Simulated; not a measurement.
# Thermal expansion of CaF₂

Fluorite (CaF₂) in the cubic space group Fm3̄m; a = 5.326 Å. Computed with LDA phonons from the program in the quasi-harmonic approximation.

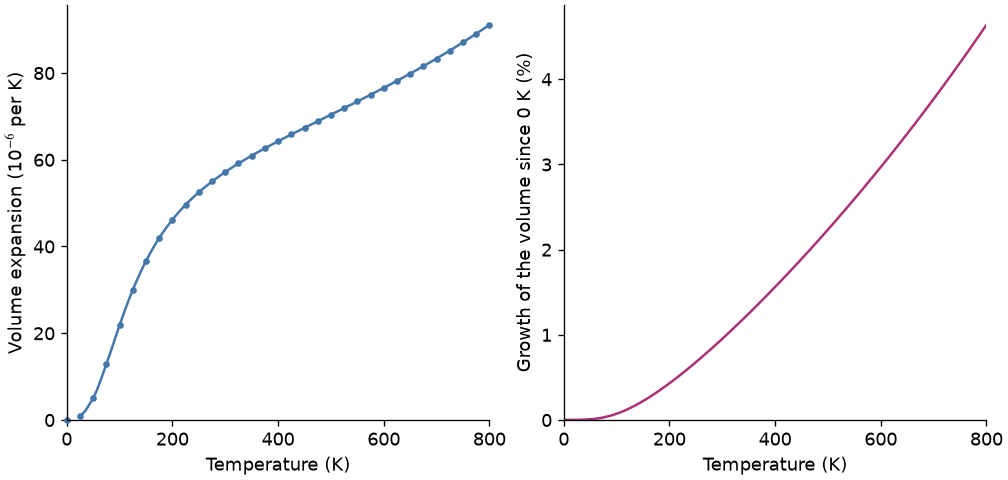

At 300 K the volume grows by 57.2 × 10⁻⁶ per kelvin, which is 19.1 × 10⁻⁶ for a length. From 0 to 800 K the volume grows by 4.64 % in all. These are quasi-harmonic values: phonons at several volumes, no other anharmonic effects.

Measured cost: 40 s on 8 threads of Arm Neoverse V1, shared host (DFPT phonons, LDA, CaF2, 3 atoms, k-mesh 8×8×8, cutoff 420 eV, q-mesh 4×4×4).
